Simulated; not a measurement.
# Zone-centre vibrations of MgTe

MgTe in the cubic space group Fm3̄m, a = 5.846 Å. Zone-centre modes computed with LDA by linear response (a plane-wave cutoff of 420 eV and 12 × 12 × 12 k-points), at the computed lattice constants. Each line is drawn with a width of 8 cm⁻¹, chosen for the plot; the lines are those of transverse modes, and the longitudinal ones of polar modes lie higher.

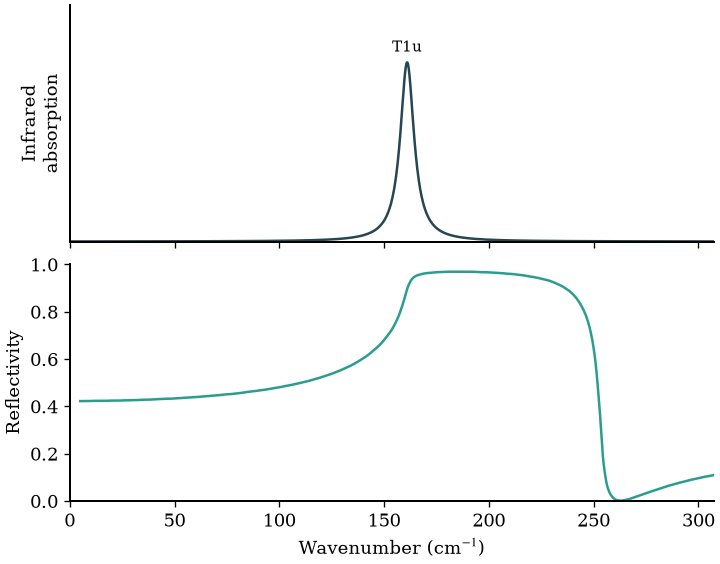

With two atoms in the primitive cell there are 3 optical modes. The two transverse ones lie at 161.0 cm⁻¹; the longitudinal one is lifted by its electric field. The vibrations raise the dielectric constant from 8.95 (electrons alone) to 22.2. By the Lyddane–Sachs–Teller relation the longitudinal partner of the single infrared mode then lies at 253 cm⁻¹. More than 80 % of the light is reflected from about 160 to 245 cm⁻¹: the reststrahlen band. The reflectivity treats each mode as an oscillator whose damping is assumed to be 2 % of its frequency.

This is not the usual form of MgTe, which has the space group P6₃mc.

Run time: 32 s on 4 threads of Arm Neoverse V2, shared host (DFPT phonons, LDA, MgTe, 2 atoms, k-mesh 12×12×12, cutoff 420 eV).
